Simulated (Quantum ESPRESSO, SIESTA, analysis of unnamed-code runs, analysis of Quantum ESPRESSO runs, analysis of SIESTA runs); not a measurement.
# V_Si in SiC (F-43m): how far do the levels depend on the basis and the program? (SIESTA and Quantum ESPRESSO), part 4 of 4

We place the charge-transition levels of V_Si in SiC (F-43m) with atom-centred orbitals, then repeat the energies at other levels of method to see what holds. Model: a cell of 54 host atoms with 1 Si taken out.

SIESTA and Quantum ESPRESSO ; SIESTA numerical-orbital DFT, PBEsol, DZP basis, PseudoDojo 0.4.1 potentials converted to PSML; charged supercells in a uniform background, point-charge correction with alignment at far sites.

So far. Step 4 (Corrections and levels): So at this level: (+2/+1) at -0.49 eV (0.01 without the correction), (+1/0) at 0.08 eV (0.25 without the correction), (0/−1) at 1.13 eV (0.94 without the correction) and (−1/−2) at 1.47 eV (0.90 without the correction), in a gap of 1.23 eV. (+2/+1) and (−1/−2) lie outside the gap, so the charge beyond is not the lowest at any Fermi level in the gap, within the error of the correction.

## 6. Quantum ESPRESSO, plane waves, PBEsol, 2×2×2

Level of this step: Quantum ESPRESSO plane-wave DFT, PBEsol, PseudoDojo 0.4.1 SR PBEsol standard potentials; single point of a defect supercell at fixed charge in a uniform background (Quantum ESPRESSO).

The same functional and the same PseudoDojo potentials in plane waves, on the same structures: what changes is the basis alone.

Input file pw.in:

```
&CONTROL
  calculation = 'scf'
  prefix = 'pwscf'
  outdir = './tmp'
  pseudo_dir = './pseudo'
  tprnfor = .true.
  disk_io = 'low'
/
&SYSTEM
  ibrav = 0
  nat = 53
  ntyp = 2
  ecutwfc = 82
  nbnd = 111
  occupations = 'smearing'
  smearing = 'fd'
  degauss = 0.00073499
  tot_charge = -2
  nosym = .true.
/
&ELECTRONS
  conv_thr = 5d-08
  electron_maxstep = 100
  mixing_beta = 0.5
/
ATOMIC_SPECIES
Si    28.0850 Si.upf
C     12.0110 C.upf
CELL_PARAMETERS angstrom
   0.0000030000    6.5644080000    6.5644080000
   6.5644080000    0.0000030000    6.5644080000
   6.5644080000    6.5644080000    0.0000030000
ATOMIC_POSITIONS crystal
Si     0.0003593628   -0.0012689646   -0.0008891891
C      0.0832866233    0.0828155981    0.0829197965
[... 2 atom lines left out ...]
Si     0.0040747793   -0.0056142938    0.6671540683
[... 12 atom lines left out ...]
C      0.0694162126    0.7531663773    0.7553135636
[... 11 atom lines left out ...]
C      0.4211854138    0.4012420983    0.7535337378
[... 3 atom lines left out ...]
C      0.4214222968    0.7547563918    0.4023322193
C      0.4200743412    0.7551659451    0.7543232183
[... 16 atom lines left out ...]
Si     0.6599710873    0.6685455125    0.6679768395
C      0.7509330438    0.7488793923    0.7485186590
K_POINTS automatic
2 2 2 1 1 1
```

Input file pp_potential.in:

```
&INPUTPP
  prefix = 'pwscf'
  outdir = './tmp'
  filplot = 'potential.dat'
  plot_num = 11
/
&PLOT
  nfile = 1
  filepp(1) = 'potential.dat'
  iflag = 3
  output_format = 6
  fileout = 'potential.cube'
/
```

Launch:

```console
$ OMP_NUM_THREADS=1 pw.x -in pw.in > pw.out
$ OMP_NUM_THREADS=1 pp.x -in pp_potential.in > pp_potential.out
```

The log of the run:

```text
This program is part of the open-source Quantum ESPRESSO suite
     for quantum simulation of materials; please cite
         "P. Giannozzi et al., J. Phys.:Condens. Matter 21 395502 (2009);
         "P. Giannozzi et al., J. Phys.:Condens. Matter 29 465901 (2017);
         "P. Giannozzi et al., J. Chem. Phys. 152 154105 (2020);
          URL
     in publications or presentations arising from this work. More details at

     Subspace diagonalization in iterative solution of the eigenvalue problem:
     a serial algorithm will be used

     G-vector sticks info
     --------------------
     sticks:   dense  smooth     PW     G-vecs:    dense   smooth      PW
     Sum        6961    6961   1813               383135   383135   51253

     Using Slab Decomposition

     bravais-lattice index     =            0
     lattice parameter (alat)  =      17.5432  a.u.
     unit-cell volume          =    3817.7985 (a.u.)^3
     number of atoms/cell      =           53
     number of atomic types    =            2
     number of electrons       =       214.00
     number of Kohn-Sham states=          111
     kinetic-energy cutoff     =      82.0000  Ry
     charge density cutoff     =     328.0000  Ry
     scf convergence threshold =      5.0E-08
     mixing beta               =       0.5000
     number of iterations used =            8  plain     mixing
     Exchange-correlation= PBESOL
                           (   1   4  10   8   0   0   0)

     celldm(1)=  17.543225  celldm(2)=   0.000000  celldm(3)=   0.000000
     celldm(4)=   0.000000  celldm(5)=   0.000000  celldm(6)=   0.000000

     crystal axes: (cart. coord. in units of alat)
               a(1) = (   0.000000   0.707107   0.707107 )
               a(2) = (   0.707107   0.000000   0.707107 )
               a(3) = (   0.707107   0.707107   0.000000 )

     reciprocal axes: (cart. coord. in units 2 pi/alat)
               b(1) = ( -0.707107  0.707107  0.707107 )
               b(2) = (  0.707107 -0.707107  0.707107 )
               b(3) = (  0.707107  0.707107 -0.707107 )

     PseudoPot. # 1 for Si read from file:
     Si.upf
     Pseudo is Norm-conserving + core correction, Zval =  4.0
     Generated using ONCVPSP code by D. R. Hamann
     Using radial grid of 1510 points,  6 beta functions with:
                l(1) =   0
                l(2) =   0
                l(3) =   1
                l(4) =   1
                l(5) =   2
                l(6) =   2

     PseudoPot. # 2 for C  read from file:
     C.upf
     Pseudo is Norm-conserving + core correction, Zval =  4.0
     Generated using ONCVPSP code by D. R. Hamann
     Using radial grid of 1248 points,  4 beta functions with:
                l(1) =   0
                l(2) =   0
                l(3) =   1
                l(4) =   1

     atomic species   valence    mass     pseudopotential
     Si                4.00    28.08500     Si( 1.00)
     C                 4.00    12.01100     C ( 1.00)

     No symmetry found

   Cartesian axes

     site n.     atom                  positions (alat units)
         1        Si     tau(   1) = (  -0.0015260  -0.0003746  -0.0006432  )
         2        C      tau(   2) = (   0.1171926   0.1175257   0.1174520  )
         3        Si     tau(   3) = (   0.2353834   0.2363880  -0.0001250  )
         4        C      tau(   4) = (   0.3533513   0.3535818   0.1180313  )
         5        Si     tau(   5) = (   0.4677793   0.4746305  -0.0010884  )
         6        C      tau(   6) = (   0.5888615   0.5889200   0.1177308  )
         7        Si     tau(   7) = (   0.2348852  -0.0006024   0.2361212  )
         8        C      tau(   8) = (   0.3531685   0.1177198   0.3528619  )
         9        Si     tau(   9) = (   0.4706873   0.2352756   0.2352500  )
        10        C      tau(  10) = (   0.5890495   0.3532288   0.3532275  )
        11        Si     tau(  11) = (   0.7069174   0.4711071   0.2346297  )
[...]
iteration #  3     ecut=    82.00 Ry     beta= 0.50
     Davidson diagonalization with overlap
     ethr =  7.01E-04,  avg # of iterations =  4.2

     total energy              =    -543.22374484 Ry
     estimated scf accuracy    <       1.84155908 Ry

     iteration #  4     ecut=    82.00 Ry     beta= 0.50
     Davidson diagonalization with overlap
     ethr =  7.01E-04,  avg # of iterations =  3.0

     total energy              =    -543.27513310 Ry
     estimated scf accuracy    <       0.30803331 Ry

     iteration #  5     ecut=    82.00 Ry     beta= 0.50
     Davidson diagonalization with overlap
     ethr =  1.44E-04,  avg # of iterations =  4.8

     total energy              =    -543.31404375 Ry
     estimated scf accuracy    <       0.37602732 Ry

     iteration #  6     ecut=    82.00 Ry     beta= 0.50
     Davidson diagonalization with overlap
     ethr =  1.44E-04,  avg # of iterations =  2.0

     total energy              =    -543.33226092 Ry
     estimated scf accuracy    <       0.19737562 Ry

[...]
total energy              =    -543.34224259 Ry
[...]
iteration # 20     ecut=    82.00 Ry     beta= 0.50
     Davidson diagonalization with overlap
     ethr =  1.30E-10,  avg # of iterations =  4.0

     total energy              =    -543.34224264 Ry
     estimated scf accuracy    <       0.00000010 Ry

     iteration # 21     ecut=    82.00 Ry     beta= 0.50
     Davidson diagonalization with overlap
     ethr =  4.88E-11,  avg # of iterations =  2.0

     total energy              =    -543.34224264 Ry
     estimated scf accuracy    <       0.00000009 Ry

     iteration # 22     ecut=    82.00 Ry     beta= 0.50
     Davidson diagonalization with overlap
     ethr =  3.99E-11,  avg # of iterations =  1.0

     End of self-consistent calculation

          k = 0.1768 0.1768 0.1768 ( 47834 PWs)   bands (ev):

    -6.3132  -5.2667  -4.6306  -4.6302  -4.6087  -4.2537  -4.2524  -4.1422
    -3.9765  -3.9760  -3.6800  -3.4322  -2.9792  -2.9782  -2.6936  -2.5781
    -2.5773  -2.3195  -1.9058  -1.9047  -1.8948  -1.7275  -1.7258  -1.4229
    -1.4213  -1.3668  -1.2593   1.1079   1.5388   1.5424   1.5986   1.6018
     1.6083   1.6112   1.6152   1.6793   1.7643   1.9598   1.9618   2.1202
     2.3347   2.3356   2.5812   2.9140   2.9158   3.2887   3.3764   3.3780
[...]
8.6134   9.8791  10.1630  10.1676  11.2978  11.3016  11.3242

          k =-0.1768-0.1768 0.5303 ( 47855 PWs)   bands (ev):

[...]
8.5301   9.2483  10.0760  10.0928  10.7320  11.8920  11.9033

          k =-0.1768 0.5303-0.1768 ( 47855 PWs)   bands (ev):

[...]
8.5311   9.2551  10.0789  10.0856  10.7316  11.8913  11.9033

          k =-0.5303 0.1768 0.1768 ( 47855 PWs)   bands (ev):

[...]
6.4114   6.5650   6.6422   6.6534   6.7806   6.8080   6.8622   6.9605
     7.0090   7.1243   7.2468   7.3027   7.3193   7.3291   7.4088   7.4403
     7.5485   7.5611   7.8033   7.9397   8.1025   8.1434   8.2700   8.3725
     8.5298   9.2486  10.0759  10.0921  10.7315  11.8923  11.9038

     the Fermi energy is    10.0913 ev

!    total energy              =    -543.34224264 Ry
     estimated scf accuracy    <          1.7E-09 Ry
     smearing contrib. (-TS)   =      -0.00129252 Ry
     internal energy E=F+TS    =    -543.34095013 Ry

     The total energy is F=E-TS. E is the sum of the following terms:
     one-electron contribution =     134.62747810 Ry
     hartree contribution      =      65.56862322 Ry
     xc contribution           =    -200.09160267 Ry
     ewald contribution        =    -543.44544877 Ry

     convergence has been achieved in  22 iterations

     Forces acting on atoms (cartesian axes, Ry/au):

     atom    1 type  1   force =     0.00011751    0.00000084    0.00047942
     atom    2 type  2   force =     0.00079632   -0.00016430    0.00034846
     atom    3 type  1   force =    -0.00039420    0.00033143    0.00002393
     atom    4 type  2   force =     0.00007823   -0.00082918   -0.00024885
     atom    5 type  1   force =    -0.00149700    0.00194901   -0.00151836
     atom    6 type  2   force =     0.00081176   -0.00041957    0.00028021
[...]
atom   51 type  2   force =    -0.00096127   -0.00013995    0.00080979
     atom   52 type  1   force =     0.00172301   -0.00263353   -0.00226840
     atom   53 type  2   force =     0.00092222   -0.00000572   -0.00012989

     Total force =     0.028042     Total SCF correction =     0.000055

=------------------------------------------------------------------------------=
   JOB DONE.
=------------------------------------------------------------------------------=
```

Hardware: 1 MPI rank of Arm Neoverse V2, shared host.

On the kept structures the largest force at this level is 0.32 eV/Å, so they are not at rest here, and a relaxation would lower the states by unlike amounts.

At charge −2 (moment 0 μB), 0 (moment 4 μB), +1 and 0 (moment 2 μB) filled and empty levels, counted over both spins and all k-points, touch or overlap: the last carrier shares a level or a band, or the held moment keeps an electron of one spin above an empty level of the other.

By state, in eV; the first energy still holds the atoms taken out or put in:

```tsv
charge	moment (μB)	energy over the host, electrons at the valence top	point-charge term	potential shift at far sites	its spread	correction
−2	0	124.129	0.964	-0.293	0.099	1.551
−2	2	123.862	0.964	-0.293	0.096	1.550
−1	3	123.389	0.241	-0.341	0.070	0.582
0	0	122.867	0.000	-	-	0.000
0	2	123.155	0.000	-	-	0.000
0	4	123.924	0.000	-	-	0.000
+1	1	123.012	0.241	-0.469	0.025	-0.228
+2	0	123.389	0.964	-0.544	0.012	-0.124
```

Against the first level the gap goes from 1.23 to 1.25 eV, and the level that moves most, (−1/−2), from 1.47 to 1.44 eV.

## 7. Side by side

Gap and levels in eV, each above its own valence top:

```tsv
level of method	gap	(+2/+1)	(+1/0)	(0/−1)	(−1/−2)	runs
SIESTA, PBEsol, DZP, energy shift 0.005 Ry, with orbitals at the vacancy, 2×2×2	1.23	-0.49	0.08	1.13	1.47	relaxations
SIESTA, PBEsol, DZP, energy shift 0.02 Ry, with orbitals at the vacancy, 2×2×2	1.17	-0.49	0.07	1.12	1.43	single points
Quantum ESPRESSO, plane waves, PBEsol, 2×2×2	1.25	-0.48	0.08	1.10	1.44	single points
```

Values below zero or above the gap of their row lie outside the gap.

Formation energies in eV with the Fermi level at the valence top and the elements as references, each run at its own level:

```tsv
level of method	+2	+1	0	−1	−2
SIESTA, PBEsol, DZP, energy shift 0.005 Ry, with orbitals at the vacancy, 2×2×2	8.12	7.62	7.71	8.84	10.31
SIESTA, PBEsol, DZP, energy shift 0.02 Ry, with orbitals at the vacancy, 2×2×2	8.11	7.61	7.69	8.80	10.24
```

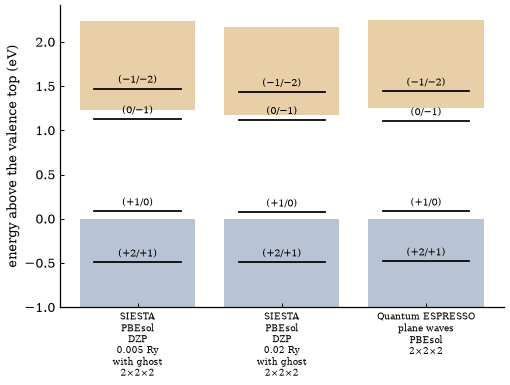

Transition levels between the valence band (below) and the conduction band (above), by level of method.

## 8. What came out

- gap of the host (SIESTA, PBEsol): 1.23 eV
- largest difference in a level, orbitals against plane waves: 0.03 eV
- difference in the gap, orbitals less plane waves: -0.02 eV
- largest shift of a level that keeps clear of the band edges, SIESTA, PBEsol, DZP, energy shift 0.02 Ry, with orbitals at the vacancy, 2×2×2: 0.01 eV
- level (plus 1/0), SIESTA, PBEsol, DZP, energy shift 0.005 Ry, with orbitals at the vacancy, 2×2×2: 0.08 eV above the valence top
- level (0/minus 1), SIESTA, PBEsol, DZP, energy shift 0.005 Ry, with orbitals at the vacancy, 2×2×2: 1.13 eV above the valence top

**Reading.** At the level trusted most (SIESTA, PBEsol, DZP, energy shift 0.005 Ry, with orbitals at the vacancy, 2×2×2) the charge changes at 0.08 eV (+1/0) and 1.13 eV (0/−1) above the valence top, in a gap of 1.23 eV. (+1/0) and (0/−1) lie within 0.15 eV of a band edge, so whether the charge beyond is stable at all is within the error of the correction. Orbitals and plane waves agree on the levels within 0.03 eV ((−1/−2) differs most) and on the gap within 0.02 eV, so the orbital basis serves for these levels. Going to PBEsol, DZP, energy shift 0.02 Ry, with orbitals at the vacancy, 2×2×2 moves the levels that keep clear of the band edges by at most 0.01 eV. Of the charges placed (−2, −1, 0, +1 and +2), the lowest changes at 0.08 eV (+1/0) and 1.13 eV (0/−1) above the valence top, in a gap of 1.23 eV. (+2/+1) and (−1/−2) reach a band edge before or after the correction; the carrier may then sit in a band, where the point-charge correction doesn't apply and the value depends on how these k-points fill the band, which is not corrected here. Not obtained: charge −1 with moment 1 μB (not converged). Only the charges −2, −1, 0, +1 and +2 were placed; others may be stable too. At charge +2 the vacancy holds an even number of holes and only the unpolarised state was obtained; holes with parallel spins can lie lower, which would move the levels next to it. Keep in mind: PBEsol makes the gap too small and tends to spread out bound carriers.

[Logs are printed without paths, hosts, clocks, repeated set-up lines and the standing remarks that a program may print on its own settings, such as how far it seeks lower states.]

[Hosts, paths, dates, database ids (printed as entryN), source tags and the programs' standing remarks are cut or masked in the printed files.]

[For some hosts the program warned that the k-mesh of the response run may be too coarse for force constants and the static dielectric constant; such warnings are not shown here.]

[Charge tables in the logs are Mulliken or Hirshfeld populations, whose sizes and signs can differ; where basis functions stand at a vacancy, SIESTA counts their charge against the missing atom's valence.]

[In relaxation paths of CP2K, step 0 can be the structure after the first move, since the trajectory file begins there, and the last row can be the final structure solved once more.]

[This study's Quantum ESPRESSO runs used version 7.5.]
